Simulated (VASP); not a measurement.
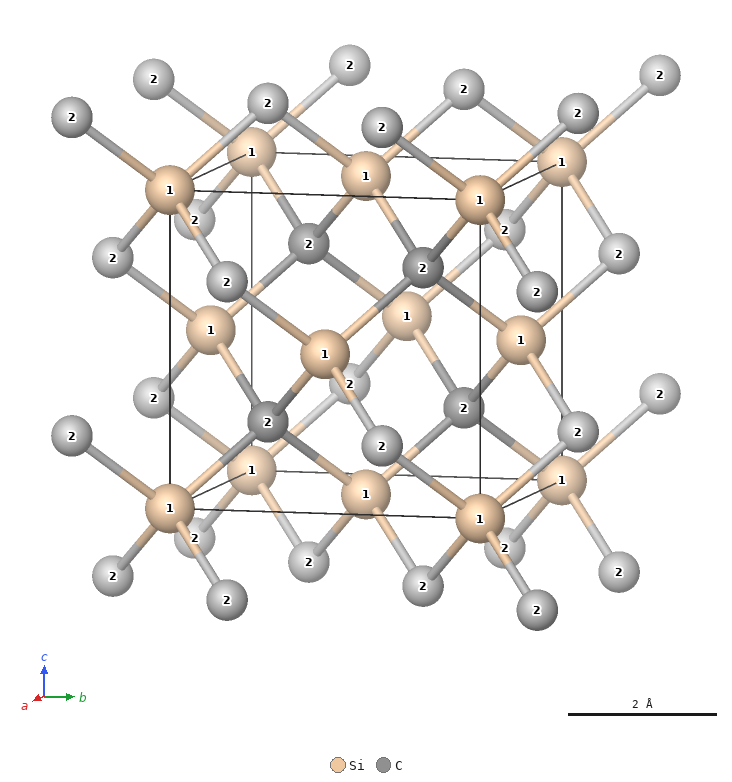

*The structure as given in the input (ball-and-stick view of the cell 4 times as large as that of the calculation, set on its symmetry axes, seen slightly off an axis; neighbours outside the cell are drawn fainter; atoms are numbered from 1 in the order of the input). An atom can appear more than once, as a periodic image.*

Near neighbours in the periodic cell (some may lie outside the picture): Si has 4 C at 1.89 Å; C has 4 Si at 1.89 Å.

Born-charge calculation of SiC (part 1 of 2)

SiC (F-43m, 2 atoms in the cell), computed with Kohn-Sham DFT of a periodic cell, PBE, VASP PAW PBE potentials, recommended, no spin polarisation (VASP 6.6.1).

The structure derives from an entry of the Crystallography Open Database.

INCAR
```
SYSTEM = SiC
PREC = Accurate
ENCUT = 350
EDIFF = 1E-8
ISMEAR = 0
SIGMA = 0.02
LREAL = .False.
LASPH = .True.
NELM = 60
ALGO = Normal
ISIF = 2
LWAVE = .False.
LCHARG = .False.
GGA = PE
LEPSILON = .True.
IBRION = 8
NSW = 1
```

KPOINTS
```
regular mesh
0
Gamma
  12 12 12
  0 0 0
```

POSCAR
```
SiC                                     
1.0
    0.0000000000      2.1782742773      2.1782742773
    2.1782742773      0.0000000000      2.1782742773
    2.1782742773      2.1782742773      0.0000000000
  Si              C             
     1     1
Direct
     0.0000000000000000    0.0000000000000000    0.0000000000000000
     0.2500000000000000    0.2500000000000000    0.2500000000000000
```

Hardware: 1 thread of Intel Xeon @ 2.50GHz (Skylake/Cascade Lake), 128 GiB of memory available, shared host.

Run as:
```bash
cat potpaw_PBE.64/Si/POTCAR potpaw_PBE.64/C/POTCAR > POTCAR
mpirun -np 1 vasp_std > vasp.out
```

OSZICAR
```
N       E                     dE             d eps       ncg     rms          rms(c)
DAV:   1    -0.161289582527E+01   -0.16129E+01   -0.33894E+03  1272   0.607E+02
DAV:   2    -0.166732360833E+02   -0.15060E+02   -0.13854E+02  1704   0.864E+01
DAV:   3    -0.168691350311E+02   -0.19590E+00   -0.19590E+00  1264   0.122E+01
DAV:   4    -0.168696990454E+02   -0.56401E-03   -0.56401E-03  1800   0.668E-01
DAV:   5    -0.168696995223E+02   -0.47696E-06   -0.47696E-06  1344   0.108E-02    0.873E+00
DAV:   6    -0.151298632349E+02    0.17398E+01   -0.71744E+00  1264   0.151E+01    0.389E+00
DAV:   7    -0.150714413925E+02    0.58422E-01   -0.35807E-01  1768   0.414E+00    0.177E+00
DAV:   8    -0.150638335602E+02    0.76078E-02   -0.18624E-02  1192   0.122E+00    0.157E-01
DAV:   9    -0.150641022056E+02   -0.26865E-03   -0.79580E-04  1800   0.237E-01    0.104E-01
DAV:  10    -0.150642067446E+02   -0.10454E-03   -0.19397E-04  1552   0.111E-01    0.217E-02
[... 107 further cycles ...]
RMM:   1    -0.124260996666E+00   -0.12426E+00    0.79141E-02  9773   0.247E+00
RMM:   2    -0.122815462393E+00    0.14455E-02   -0.25686E-03  7001   0.483E-01    0.197E-01
RMM:   3    -0.123065046078E+00   -0.24958E-03   -0.76381E-04  6641   0.211E-01    0.999E-02
RMM:   4    -0.124263178943E+00   -0.11981E-02   -0.68120E-04  6693   0.188E-01    0.197E-02
RMM:   5    -0.124245350416E+00    0.17829E-04   -0.94837E-06  7399   0.304E-02    0.204E-03
RMM:   6    -0.124267902101E+00   -0.22552E-04   -0.34072E-07  7493   0.424E-03    0.908E-04
RMM:   7    -0.124262467003E+00    0.54351E-05    0.27901E-08  7673   0.125E-03    0.103E-04
RMM:   8    -0.124263884690E+00   -0.14177E-05    0.12984E-08  7777   0.227E-04    0.337E-05
RMM:   9    -0.124263823185E+00    0.61505E-07    0.16466E-08  8001   0.771E-05    0.441E-06
RMM:  10    -0.124263817897E+00    0.52880E-08    0.25401E-08  8154   0.145E-05    0.315E-06
 Linear response finished
```

Parts of OUTCAR
```
SYSTEM = SiC
   PREC = Accurate
   ENCUT = 350
   EDIFF = 1E-8
   ISMEAR = 0
   LREAL = .False.
   LASPH = .True.
   NELM = 60
   ISIF = 2
   GGA = PE
   LEPSILON = .True.
   IBRION = 8
   NSW = 1

 ion  position               nearest neighbor table
   1  0.000  0.000  0.000-   2 1.89   2 1.89   2 1.89   2 1.89
   2  0.250  0.250  0.250-   1 1.89   1 1.89   1 1.89   1 1.89

  LATTYP: Found a face centered cubic cell.
 ALAT       =     4.3565485546

  Lattice vectors:

 A1 = (   0.0000000000,   2.1782742773,   2.1782742773)
 A2 = (   2.1782742773,   0.0000000000,   2.1782742773)
 A3 = (   2.1782742773,   2.1782742773,   0.0000000000)

Analysis of symmetry for initial positions (statically):
=====================================================================
 Subroutine PRICEL returns:
 Original cell was already a primitive cell.

 Routine SETGRP: Setting up the symmetry group for a
 face centered cubic supercell.

 Subroutine GETGRP returns: Found 24 space group operations
 (whereof 24 operations were pure point group operations)
 out of a pool of 48 trial point group operations.

The static configuration has the point symmetry T_d .

Analysis of symmetry for dynamics (positions and initial velocities):
=====================================================================
 Subroutine PRICEL returns:
 Original cell was already a primitive cell.

 Routine SETGRP: Setting up the symmetry group for a
 face centered cubic supercell.

 Subroutine GETGRP returns: Found 24 space group operations
 (whereof 24 operations were pure point group operations)
 out of a pool of 48 trial point group operations.

The dynamic configuration has the point symmetry T_d .

 Subroutine INISYM returns: Found 24 space group operations
 (whereof 24 operations are pure point group operations),
 and found     1 'primitive' translations

----------------------------------------------------------------------------------------

                                     Primitive cell

  volume of cell :      20.6713

  direct lattice vectors                    reciprocal lattice vectors
     0.000000000  2.178274277  2.178274277    -0.229539505  0.229539505  0.229539505
     2.178274277  0.000000000  2.178274277     0.229539505 -0.229539505  0.229539505
     2.178274277  2.178274277  0.000000000     0.229539505  0.229539505 -0.229539505

  length of vectors
     3.080545026  3.080545026  3.080545026     0.397574086  0.397574086  0.397574086

  position of ions in fractional coordinates (direct lattice)
     0.000000000  0.000000000  0.000000000
     0.250000000  0.250000000  0.250000000

  ion indices of the primitive-cell ions
   primitive index   ion index
                 1           1
                 2           2

----------------------------------------------------------------------------------------

 KPOINTS: regular mesh

Automatic generation of k-mesh.
 Grid dimensions read from file:
 generate k-points for:   12   12   12

 Generating k-lattice:

  Cartesian coordinates                     Fractional coordinates (reciprocal lattice)
    -0.019128292  0.019128292  0.019128292     0.083333333  0.000000000  0.000000000
     0.019128292 -0.019128292  0.019128292     0.000000000  0.083333333  0.000000000
     0.019128292  0.019128292 -0.019128292     0.000000000  0.000000000  0.083333333

  Length of vectors
     0.033131174  0.033131174  0.033131174

  Shift w.r.t. Gamma in fractional coordinates (k-lattice)
     0.000000000  0.000000000  0.000000000

 Subroutine IBZKPT returns following result:
 ===========================================

 Found     72 irreducible k-points:

 Following reciprocal coordinates:
            Coordinates               Weight
  0.000000  0.000000  0.000000      1.000000
  0.083333  0.000000  0.000000      8.000000
  0.166667  0.000000  0.000000      8.000000
  0.250000  0.000000  0.000000      8.000000
  0.333333  0.000000  0.000000      8.000000
  0.416667  0.000000  0.000000      8.000000
  0.500000  0.000000  0.000000      4.000000
  0.083333  0.083333  0.000000      6.000000
  0.166667  0.083333  0.000000     24.000000
  0.250000  0.083333  0.000000     24.000000
  0.333333  0.083333  0.000000     24.000000
  0.416667  0.083333  0.000000     24.000000
  0.500000  0.083333  0.000000     24.000000
 -0.416667  0.083333  0.000000     24.000000
 -0.333333  0.083333  0.000000     24.000000
 -0.250000  0.083333  0.000000     24.000000
 -0.166667  0.083333  0.000000     24.000000
 -0.083333  0.083333  0.000000     12.000000
  0.166667  0.166667  0.000000      6.000000
  0.250000  0.166667  0.000000     24.000000
  0.333333  0.166667  0.000000     24.000000
  0.416667  0.166667  0.000000     24.000000
  0.500000  0.166667  0.000000     24.000000
 -0.416667  0.166667  0.000000     24.000000
 [... further k-points ...]
   k-points           NKPTS =     72   k-points in BZ     NKDIM =     72   number of bands    NBANDS=      8
   number of dos      NEDOS =    301   number of ions     NIONS =      2
   total plane-waves  NPLWV =   8000
   dimension x,y,z NGX =    20 NGY =   20 NGZ =   20
   dimension x,y,z NGXF=    40 NGYF=   40 NGZF=   40
   ions per type =               1   1
   NGX,Y,Z   is equivalent  to a cutoff of  10.79, 10.79, 10.79 a.u.
   NGXF,Y,Z  is equivalent  to a cutoff of  21.59, 21.59, 21.59 a.u.
 SYSTEM =  SiC
   PREC   = accura    normal or accurate (medium, high low for compatibility)
   ISTART =      0    job   : 0-new  1-cont  2-samecut
   ICHARG =      2    charge: 1-file 2-atom 10-const
   ISPIN  =      1    spin polarized calculation?
   LNONCOLLINEAR =      F non collinear calculations
   LSORBIT =      F    spin-orbit coupling
   LASPH  =      T    aspherical Exc in radial PAW
   ENCUT  =  350.0 eV  25.72 Ry    5.07 a.u.   4.70  4.70  4.70*2*pi/ulx,y,z
   NELM   =     60;   NELMIN=  2; NELMDL= -5     # of ELM steps
   EDIFF  = 0.1E-07   stopping-criterion for ELM
   LREAL  =      F    real-space projection
   EDIFFG = 0.1E-06   stopping-criterion for IOM
   NSW    =      1    number of steps for IOM
   IBRION =      8    ionic relax: 0-MD 1-quasi-New 2-CG
   NFREE  =      0    steps in history (QN), initial steepest desc. (CG)
   ISIF   =      2    stress and relaxation
   ISYM   =      2    0-nonsym 1-usesym 2-fastsym
   POTIM  = 0.5000    time-step for ionic-motion
   TEBEG  =    0.0;   TEEND  =   0.0 temperature during run
   PSTRESS=    0.0 pullay stress
   NELECT =       8.0000    total number of electrons
   NUPDOWN=      -1.0000    fix difference up-down
   EMIN   =  10.00;   EMAX   =-10.00  energy-range for DOS
   EFERMI =   0.00;   METHOD = LEGACY
   ISMEAR =     0;   SIGMA  =   0.02  broadening in eV -4-tet -1-fermi 0-gaus
   EFERMI_NEDOS =   21; number of points for ismear=-14 and -15
   IALGO  =     38    algorithm
   IMIX   =      4    mixing-type and parameters
     AMIX     =   0.40;   BMIX     =  1.00
     AMIX_MAG =   1.60;   BMIX_MAG =  1.00
  volume/ion in A,a.u.               =      10.34        69.75
  Fermi-wavevector in a.u.,A,eV,Ry     =   1.193023  2.254487 19.365235  1.423305
  Thomas-Fermi vector in A             =   2.329048
   LORBIT       =      0    0 simple, 1 ext, 2 COOP (PROOUT), +10 PAW based schemes
   GGA     = PE    functional components
   LHFCALC =     F    Hartree Fock is set to
   AEXX    =    0.0000 exact exchange contribution
   IVDW    =     0    specifies the selected vdW correction
   LEPSILON=     T    determine dielectric tensor
   LRPA    =     F    only Hartree local field effects (RPA)
 non-spin polarized calculation
 Gauss-broadening in eV      SIGMA  =   0.02
  energy-cutoff  :      350.00
  volume of cell :       20.67
 maximum number of plane-waves:       331
   NGX =  9   NGY =  9   NGZ =  9

--------------------------------------- Ionic step        1  -------------------------------------------

 number of electron       8.0000002 magnetization

 E-fermi :   8.2655     XC(G=0): -11.3603     alpha+bet :-16.4512

 val. band max:        8.1104219505   @ k =   0.0000   0.0000   0.0000
 cond. band min:       9.4753307943   @ k =   0.5000   0.5000   0.0000
 fundamental gap:      1.3649088438
 Fermi energy:         8.2654612732

 k-point     1 :       0.0000    0.0000    0.0000
  band No.  band energies     occupation
      1      -7.3015      2.00000
      2       8.1104      2.00000
      3       8.1104      2.00000
      4       8.1104      2.00000
      5      14.3430      0.00000
      6      15.4357      0.00000
      7      15.4357      0.00000
      8      15.4357      0.00000

 k-point     2 :       0.0833    0.0000    0.0000
  band No.  band energies     occupation
      1      -7.1656      2.00000
      2       7.3930      2.00000
      3       8.0213      2.00000
      4       8.0213      2.00000
      5      14.5871      0.00000
      6      15.5934      0.00000
      7      15.6125      0.00000
      8      15.6125      0.00000

 k-point     3 :       0.1667    0.0000    0.0000
  band No.  band energies     occupation
      1      -6.7622      2.00000
      2       5.7446      2.00000
      3       7.7904      2.00000
      4       7.7904      2.00000
      5      14.4632      0.00000
      6      15.9576      0.00000
      7      15.9576      0.00000
      8      16.4926      0.00000
```

The VASP run behind this (2 atoms in its input) took 3.1 min of wall time on one MPI rank of Intel Xeon Platinum 8259CL (Skylake/Cascade Lake). The machine was shared with other jobs, which can slow a run.
